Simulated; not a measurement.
# Magnons of MnIr

MnIr in the tetragonal space group P4/mmm; a = 2.726 Å and c = 3.643 Å. Magnons computed with PBEsol, from exchange couplings between the atomic moments.

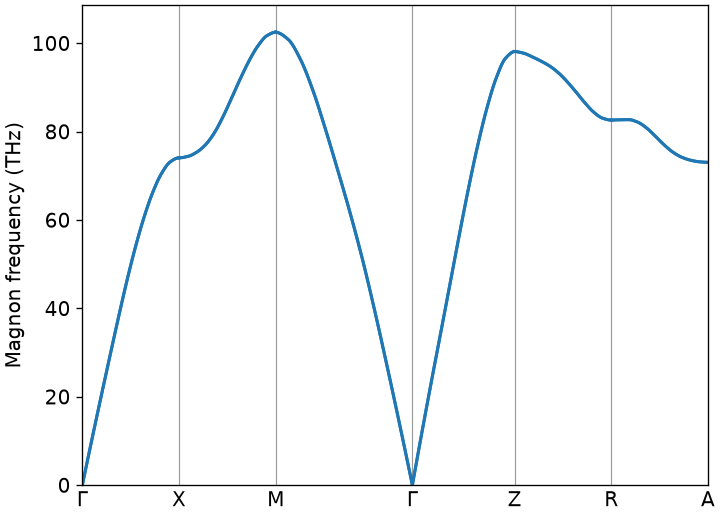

The order computed is antiferromagnetic, with moments of 2.80 μB on Mn. Of the magnetic orders that were compared for this material it has the lowest energy; the real crystal may still order differently. Two branches, one for each magnetic atom of the cell and coinciding, reach up to 102.52 THz, at M. From Γ towards X the energy starts out roughly in proportion to the wavevector, as it should in an antiferromagnet. The path runs in the Brillouin zone of the magnetic cell, which is smaller than that of the crystal. Spin–orbit coupling, which would open a small gap at Γ, and the damping by electron–hole excitations are left out. In a metal that damping can wash out the upper part of the spectrum.

Measured cost: 15 min on 4 threads of Arm Neoverse V2, shared host (SCF, exchange couplings and bands, from a saved state, PBEsol, spin-polarised, MnIr, 4 atoms, k-mesh 7×14×12, cutoff 420 eV). The earlier runs whose files it reads are not counted.
